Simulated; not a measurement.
# ε₂ of AlP: LDA, r²SCAN and PBE compared

AlP (space group F4̄3m, No. 216); a = 5.451 Å. The same cell was run with LDA, r²SCAN and PBE on 8 × 8 × 8 k-points, for independent particles. The plot shows ε₂.

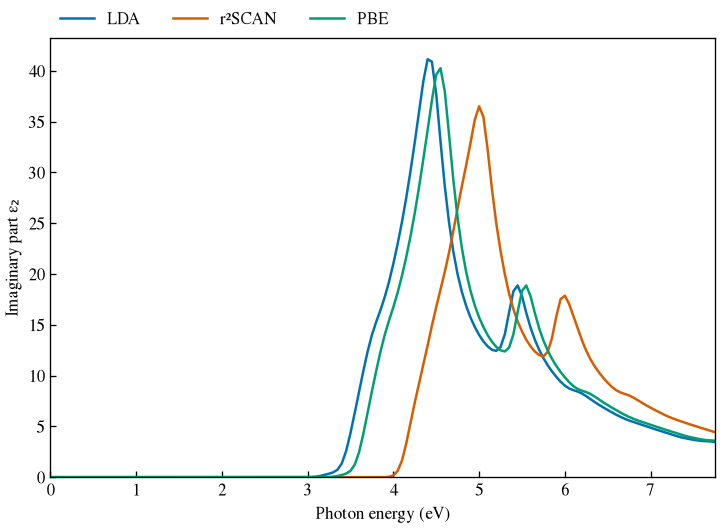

```
functional  smallest vertical gap (eV)    ε∞  one peak of ε₂ (eV)
       LDA                        3.15  9.12                  4.4
    r²SCAN                        4.05  7.64                  5.0
       PBE                        3.35  8.70                  4.5
```

r²SCAN opens the widest vertical gap, 4.05 eV, 0.90 eV more than LDA, and has the lowest ε∞. Moved up by 0.60 eV, the curve of LDA stays within 13 % of the tallest peak from that of r²SCAN. Small bumps can be left over from the k-mesh. The attraction between electron and hole is left out; it would move strength to lower energies. Local fields are left out. With LDA the smallest gap of all, 1.57 eV on the mesh, is indirect; the weak absorption that sets in there needs phonons and is missing here. All of these functionals as a rule give too small a gap.

Values given without a source come from calculations.

Measured cost of the runs behind these results (SCF and optical response, AlP, 2 atoms, k-mesh 7×7×7, dense mesh 8×8×8), all on 4 threads of Intel Xeon Platinum 8375C at 2.90GHz (Ice Lake), shared host:

| level | cutoff | wall time |
| --- | --- | --- |
| PBE | 420 eV | 2.2 s |
| LDA | 420 eV | 2.1 s |
| r2SCAN | 500 eV | 3.6 s |
